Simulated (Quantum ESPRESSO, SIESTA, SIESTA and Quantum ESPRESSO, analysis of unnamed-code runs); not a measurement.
# Mg_Al in AlN (P6_3mc): how far do the levels depend on the basis, the k-points and the program? (SIESTA and Quantum ESPRESSO)

We place the charge-transition levels of Mg_Al in AlN (P6_3mc) with atom-centred orbitals, then repeat the energies at other levels of method to see what holds. Model: a cell of 72 host atoms with 1 Al taken out and 1 Mg put in.

Method: SIESTA numerical-orbital DFT, PBEsol, DZP basis, PseudoDojo 0.4.1 potentials converted to PSML; charged supercells in a uniform background, point-charge correction with alignment at far sites, in SIESTA and Quantum ESPRESSO.

## Step 1: Set-up

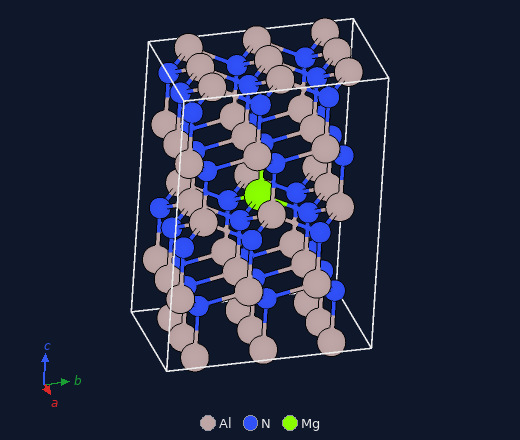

The starting structure, seen slightly off an axis (aluminium light grey, nitrogen blue, magnesium green). Some periodic images of atoms are drawn too.

The cell holds 72 atoms: 35 Al, 36 N and 1 Mg. Cell: a = 9.367 Å, b = 9.367 Å, c = 10.011 Å, α = 90.0°, β = 90.0°, γ = 120.0°. It derives from AlN (space group P6_3mc). Nearest the centre at fractional (0.444, 0.556, 0.500): Mg34 at 0.00 Å, N11 at 1.90 Å, N43 at 1.90 Å, N35 at 1.90 Å, N40 at 1.91 Å, Al33 at 3.08 Å, Al37 at 3.08 Å, Al9 at 3.08 Å.

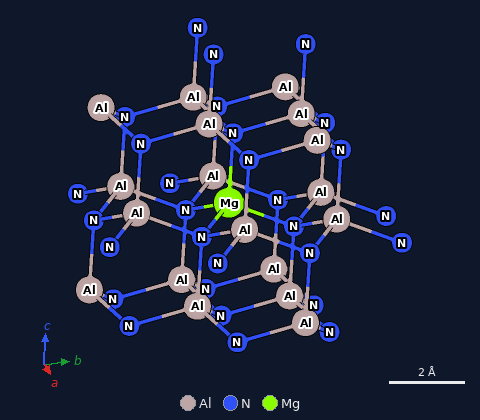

The atoms within 5 Å of the centre.

Structure file:

```
CELL_PARAMETERS angstrom
9.36706 -0.00002 0.00000
-4.68354 8.11210 0.00000
0.00000 0.00000 10.01083
ATOMIC_POSITIONS crystal
Al 0.22222 0.11111 0.24963
Al 0.11111 0.22222 0.49963
N 0.22222 0.11111 0.44036
N 0.11111 0.22222 0.19036
Al 0.22222 0.11111 0.74963
Al 0.11111 0.22222 0.99963
N 0.22222 0.11111 0.94036
N 0.11111 0.22222 0.69036
Al 0.22222 0.44444 0.24963
Al 0.11111 0.55556 0.49963
N 0.22222 0.44444 0.44036
N 0.11111 0.55556 0.19036
Al 0.22222 0.44444 0.74963
Al 0.11111 0.55556 0.99963
N 0.22222 0.44444 0.94036
N 0.11111 0.55556 0.69036
Al 0.22222 0.77778 0.24963
Al 0.11111 0.88889 0.49963
N 0.22222 0.77778 0.44036
N 0.11111 0.88889 0.19036
Al 0.22222 0.77778 0.74963
Al 0.11111 0.88889 0.99963
N 0.22222 0.77778 0.94036
N 0.11111 0.88889 0.69036
Al 0.55556 0.11111 0.24963
Al 0.44444 0.22222 0.49963
N 0.55556 0.11111 0.44036
N 0.44444 0.22222 0.19036
Al 0.55556 0.11111 0.74963
Al 0.44444 0.22222 0.99963
N 0.55556 0.11111 0.94036
N 0.44444 0.22222 0.69036
Al 0.55556 0.44444 0.24963
Mg 0.44444 0.55556 0.49963
N 0.55556 0.44444 0.44036
N 0.44444 0.55556 0.19036
Al 0.55556 0.44444 0.74963
Al 0.44444 0.55556 0.99963
N 0.55556 0.44444 0.94036
N 0.44444 0.55556 0.69036
Al 0.55556 0.77778 0.24963
Al 0.44444 0.88889 0.49963
N 0.55556 0.77778 0.44036
N 0.44444 0.88889 0.19036
Al 0.55556 0.77778 0.74963
Al 0.44444 0.88889 0.99963
N 0.55556 0.77778 0.94036
N 0.44444 0.88889 0.69036
Al 0.88889 0.11111 0.24963
Al 0.77778 0.22222 0.49963
N 0.88889 0.11111 0.44036
N 0.77778 0.22222 0.19036
Al 0.88889 0.11111 0.74963
Al 0.77778 0.22222 0.99963
N 0.88889 0.11111 0.94036
N 0.77778 0.22222 0.69036
Al 0.88889 0.44444 0.24963
Al 0.77778 0.55556 0.49963
N 0.88889 0.44444 0.44036
N 0.77778 0.55556 0.19036
Al 0.88889 0.44444 0.74963
Al 0.77778 0.55556 0.99963
N 0.88889 0.44444 0.94036
N 0.77778 0.55556 0.69036
Al 0.88889 0.77778 0.24963
Al 0.77778 0.88889 0.49963
N 0.88889 0.77778 0.44036
N 0.77778 0.88889 0.19036
Al 0.88889 0.77778 0.74963
Al 0.77778 0.88889 0.99963
N 0.88889 0.77778 0.94036
N 0.77778 0.88889 0.69036
```

Screening for the image-charge correction: ε∞ = (4.46, 4.46, 4.69), ε0 = (8.01, 8.01, 9.50), from a response run on this crystal (DFPT, PBEsol, Quantum ESPRESSO) at that run's own cell.

The cell's shortest repeat is 9.4 Å.

The primitive cell was relaxed at this level beforehand, to 42.26 Å³.

The defect-free supercell was relaxed beforehand, from displaced atoms: they ended at most 0.01 Å from the sites they started about, so the symmetric structure holds.

## Step 2: Band edges

Levels are counted from the valence top, which comes from the unit cell, dense mesh; the energy of the host comes from the defect-free supercell at the defects' own k-points, so that the host's part of the sampling error cancels.

Contents of host.fdf:

```
SystemName                      AlN
SystemLabel                     host
NumberOfSpecies                 2
NumberOfAtoms                   4
%block ChemicalSpeciesLabel
  1   13 Al
  2    7 N
%endblock ChemicalSpeciesLabel
LatticeConstant                 1.0 Ang
%block LatticeVectors
     3.122353000    -0.000006000     0.000000000
    -1.561181000     2.704034000     0.000000000
     0.000000000     0.000000000     5.005415000
%endblock LatticeVectors
AtomicCoordinatesFormat         Fractional
%block AtomicCoordinatesAndAtomicSpecies
     0.666665682     0.333334566     0.499261899  1
     0.333334318     0.666665434     0.999261799  1
     0.666667319     0.333332717     0.880714386  2
     0.333332681     0.666667283     0.380714486  2
%endblock AtomicCoordinatesAndAtomicSpecies
%block kgrid.MonkhorstPack
   12   0   0  0.00
    0  12   0  0.00
    0   0   6  0.00
%endblock kgrid.MonkhorstPack
XC.Functional                   GGA
XC.Authors                      PBEsol
PAO.BasisSize                   DZP
PAO.EnergyShift                 0.005 Ry
Mesh.Cutoff                     300 Ry
OccupationFunction              FD
ElectronicTemperature           0.01 eV
MaxSCFIterations                150
SCF.MustConverge                true
SCF.Mixer.Method                Pulay
SCF.Mixer.Weight                0.2
SCF.Mixer.History               10
SCF.DM.Tolerance                1.0e-4
SCF.H.Tolerance                 1.0e-3 eV
WriteForces                     true
Charge.Mulliken                 end
```

Run with:

```
> OMP_NUM_THREADS=1 siesta host.fdf > host.out
```

Output:

```text
Version         : 5.4.2

                           ***********************
                           *  WELCOME TO SIESTA  *
                           ***********************

[...]
reinit: Reading from file host.fdf

reinit: -----------------------------------------------------------------------
reinit: System Name: AlN
reinit: -----------------------------------------------------------------------
reinit: System Label: host
reinit: -----------------------------------------------------------------------

initatom: Reading input for the pseudopotentials and atomic orbitals ----------
Species number:   1 Atomic number:   13 Label: Al
Species number:   2 Atomic number:    7 Label: N

[... pseudopotential checks and orbital generation ...]

prinput: Basis input

PAO.BasisType split

%block ChemicalSpeciesLabel
    1   13 Al                      # Species index, atomic number, species label
    2    7 N                       # Species index, atomic number, species label
%endblock ChemicalSpeciesLabel

%block PAO.Basis                 # Define Basis set
# WARNING: This information might be incomplete!
[...]
(Free)E + p*V (eV/cell)     -693.9155
Target enthalpy (eV/cell)     -693.9241
[...]
siesta: Final energy (eV):
siesta:  Band Struct. =    -214.954279
siesta:       Kinetic =     440.615373
siesta:       Hartree =     152.955617
siesta:         Exch. =    -206.292368
siesta:         Corr. =     -22.097524
siesta:   Exch.-corr. =    -228.389891
siesta:  Ion-electron =    -712.026078
siesta:       Ion-ion =    -347.079087
siesta:         Total =    -693.924066
siesta:         Fermi =      -6.458075
[...]
siesta: Stress tensor (static) (eV/Ang**3):
siesta:    -0.000547    0.000008   -0.000000
siesta:     0.000008   -0.000538    0.000000
siesta:    -0.000000    0.000000    0.000479
[...]
siesta: Cell volume =         42.260415 Ang**3
[...]
siesta: Pressure (static):
siesta:                Solid            Molecule  Units
siesta:           0.00000220          0.00000216  Ry/Bohr**3
siesta:           0.00020212          0.00019799  eV/Ang**3
siesta:           0.32383567          0.31722074  kBar
[...]
mulliken: Qtot =       16.000

Mulliken Atomic Populations:
Atom #   charge [q] valence [e]  Species
     1     0.213178    2.786822  Al
     2     0.213179    2.786821  Al
     3    -0.213178    5.213178  N
     4    -0.213178    5.213178  N
 Total    -0.000000

Job completed
```

Run time: 59 s. Hardware: 1 MPI rank of Arm Neoverse V1, shared host; peak memory 0.25 GiB.

The gap at this level is 4.15 eV.

Test of the sampling: at one point at (¼, ¼, ¼) the host's energy lies 16 meV an atom below its value on the primitive cell's dense mesh, close enough for the relaxations, while formation energies at this sampling may be off by a tenth of an eV or more.

(Continued in part 2 of 4.)

[Logs are printed without paths, hosts, clocks, repeated set-up lines and the standing remarks that a program may print on its own settings, such as how far it seeks lower states.]

[Hosts, paths, dates, database ids (printed as entryN), source tags and the programs' standing remarks are cut or masked in the printed files.]

[For some hosts the program warned that the k-mesh of the response run may be too coarse for force constants and the static dielectric constant; such warnings are not shown here.]

[Charge tables in the logs are Mulliken or Hirshfeld populations, whose sizes and signs can differ; where basis functions stand at a vacancy, SIESTA counts their charge against the missing atom's valence.]

[In relaxation paths of CP2K, step 0 can be the structure after the first move, since the trajectory file begins there, and the last row can be the final structure solved once more.]

[This study's Quantum ESPRESSO runs used version 7.5.]
